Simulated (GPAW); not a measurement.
Selenium (P3_121, 3 atoms a cell), treated twice.

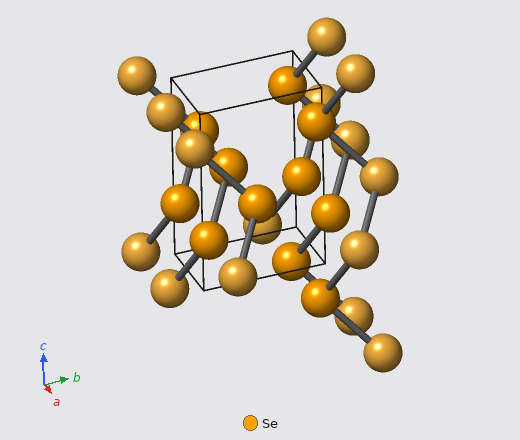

The structure (selenium orange). 2×1×1 cells are drawn. Some periodic images of atoms are drawn too.

```cif
data_structure
_symmetry_space_group_name_H-M 'P 1'
_symmetry_Int_Tables_number 1
_cell_length_a 4.3662
_cell_length_b 4.3662
_cell_length_c 4.9536
_cell_angle_alpha 90.000
_cell_angle_beta 90.000
_cell_angle_gamma 120.000
_cell_volume 81.78
loop_
_atom_site_label
_atom_site_type_symbol
_atom_site_fract_x
_atom_site_fract_y
_atom_site_fract_z
_atom_site_occupancy
Se1 Se 0.22540 0.00000 0.33333 1
Se2 Se 0.00000 0.22540 0.66667 1
Se3 Se 0.77460 0.77460 0.00000 1
```

The cell and positions come from the Crystallography Open Database and are kept as given unless a step says otherwise.

The first (GPAW, G0W0 on PBE, PAW, 3×3×4 mesh, 132 bands, screening to 80 eV, Godby-Needs plasmon pole) moved the gap on the mesh from 1.24 eV to 1.96 eV.

Question: What gap does the second give (GPAW, G0W0 with rALDA vertex on PBE, PAW, 3×3×4 mesh, 61 bands, screening to 48 eV, Godby-Needs plasmon pole)?

1.91 eV, that is −0.04 eV from the first. 

These stock PAW sets were not made for GW; the filled d or f shell of Se lies in the frozen core, which bears on start and correction.

In the G0W0 with rALDA vertex run levels were corrected at 2 k points alone, so a gap called «on the mesh» is the least over those, and an edge elsewhere would be missed.

Measured cost of this study's runs, whether or not they are used above (GPAW, PBE, Se, 3 atoms, k-mesh 3×3×4, cutoff 450 eV), all on 4 MPI ranks of Arm Neoverse V1, shared host:

| run | bands | screening cutoff | frequencies | wall time |
| --- | --- | --- | --- | --- |
| states at fixed density | 142 | – | – | 25 s |
| GW | 132 | 80 eV | plasmon pole | 3.5 min |
| GW | 61 | 48 eV | plasmon pole | 55 s |

Each time is that of one step. Some steps read the files of earlier runs, which need not all be listed here.

[Paths, hosts, dates, memory and timing lines, banners, echoed tables and standing remarks are left out of the program output.]

[Logs are printed without paths, hosts, clocks, repeated set-up lines and the standing remarks that a program may print on its own settings, such as how far it seeks lower states.]

[Runs of the session that timed out or met a known fault of the program may be left out.]

[Hosts, paths, dates, database ids (printed as entryN), source tags and the programs' standing remarks are cut or masked in the printed files.]
